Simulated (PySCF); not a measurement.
# CClF3 (SMILES FC(F)(F)Cl): M06-L/def2-SVPD

Aim: the energy of CClF3. Input form: a Python script.

Program for the calculation: PySCF 2.14.0.

**Measured values to compare with.**

NIST CCCBDB quotes, for the gas: dipole moment 0.5 D.

How close the calculation comes is told below.

## Step 1: The structure to begin with

CClF3: 5 atoms, total charge 0, spin state singlet. As SMILES, `FC(F)(F)Cl`. Geometry: relaxed at PBE0-D4/def2-TZVP.

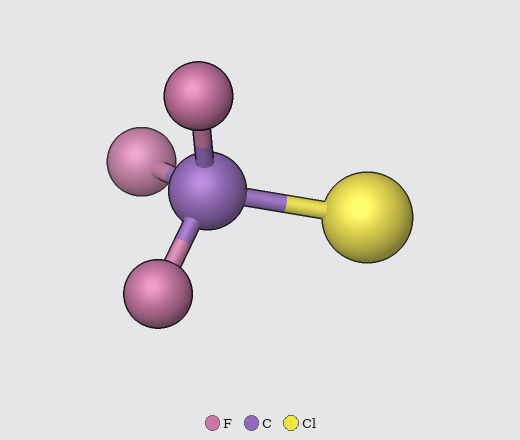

The structure, seen from a chosen angle (fluorine pink, carbon purple, chlorine yellow).

## Step 2: The energy at M06-L/def2-SVPD

File job.py:

```python
# FC(F)(F)Cl
from pyscf import gto, dft

system = gto.M(
    atom='''
F      0.403834     0.036094     2.505966
C     -0.004157    -0.155902     0.049322
F     -2.361402    -0.896864    -0.315773
F      1.533891    -1.887836    -0.885337
Cl     0.522131     2.765236    -1.432412
''',
    verbose=3,
    spin=0,
    max_memory=1860,
    basis='def2-svpd',
    unit='bohr',
)

mf = dft.RKS(system, xc='m06-l')
mf.conv_tol = 1e-10
mf.grids.level = 5
mf.kernel()
if not mf.converged:
    mf = mf.newton().run(mf.mo_coeff, mf.mo_occ)

etot = mf.e_tot
print('Final energy', etot)
```

Started as:

```bash
$ OMP_NUM_THREADS=1 python job.py
```

What it wrote:

```text
converged SCF energy = -797.413367212541
Final energy -797.4133672125408
```

Wall time 34 s (1 thread of Intel Xeon at 2.70GHz, shared host); peak memory 0.66 GiB.

## Step 3: What came out

At M06-L/def2-SVPD:

| quantity | value |
| --- | --- |
| total energy | -797.41337 Eh |
| dipole moment | 0.23 D |
| HOMO energy | -8.92 eV |
| LUMO energy | -0.96 eV |
| HOMO–LUMO gap | 7.96 eV |

What this shows: The measured dipole moment is 0.50 D (NIST CCCBDB); the computed value is 0.27 D (54 %) too low.
